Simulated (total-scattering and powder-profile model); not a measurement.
# Small-angle scattering by a nanoparticle of AlN

A sphere 1.6 nm across, with 208 atoms, was cut from crystalline AlN, and its scattering of X-rays was summed over all pairs of atoms. It lies in vacuum.

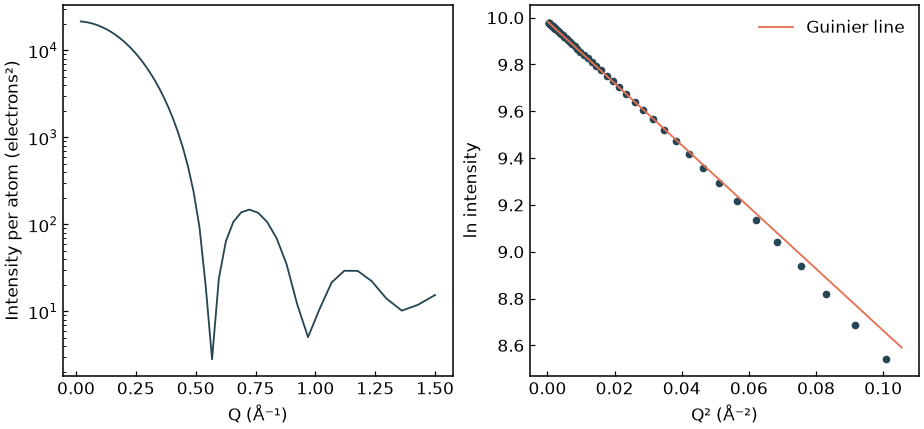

At small Q the intensity follows exp(−Q²R_g²/3). The slope of ln I against Q² is −13.2 Å², so R_g = √(3 × 13.2) = 6.3 Å; the atoms' positions give 6.2 Å. For a smooth sphere R_g = √(3/5) R, 6.2 Å for the radius of 8 Å. The first minimum, at 0.57 Å⁻¹, tells the size too: a sphere has it where QR = 4.49, so R = 7.9 Å. AlN normally takes another structure (P6₃mc).

Unless a measurement is named, the values are calculated.

Measured cost of a run of the study that this comes from (pymatgen, X-ray powder pattern, AlN): 1.2 s on 1 thread of Arm Neoverse V2, shared host.
